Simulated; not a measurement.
# The band structure of WS₂

A single layer of WS₂ with a hexagonal cell, 3.1 Å from its lowest to its highest nuclei, with a = 3.124 Å in the plane. The bands below were calculated with the PBEsol functional and spin–orbit coupling (a plane-wave cutoff of 420 eV and 12 × 12 × 1 k-points). Zero is the top of the valence band.

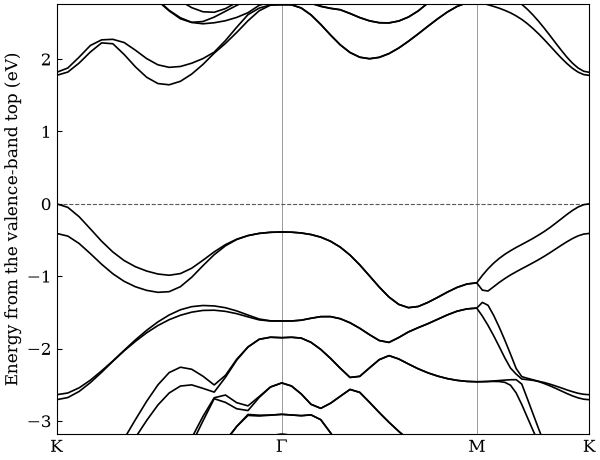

On the lines shown, the highest filled state is at K, the lowest empty one between Γ and K (about 50 % of the way from Γ). That makes an indirect gap of 1.65 eV. Vertical transitions start at 1.77 eV, at K. PBEsol as a rule gives too small a gap, so the measured one is probably larger.

The run (SCF and bands, PBEsol, spin-orbit, WS2, 3 atoms, k-mesh 12×12×1, cutoff 420 eV) took 15 s on 8 threads of AMD EPYC 7B13 (Zen 3), shared host.
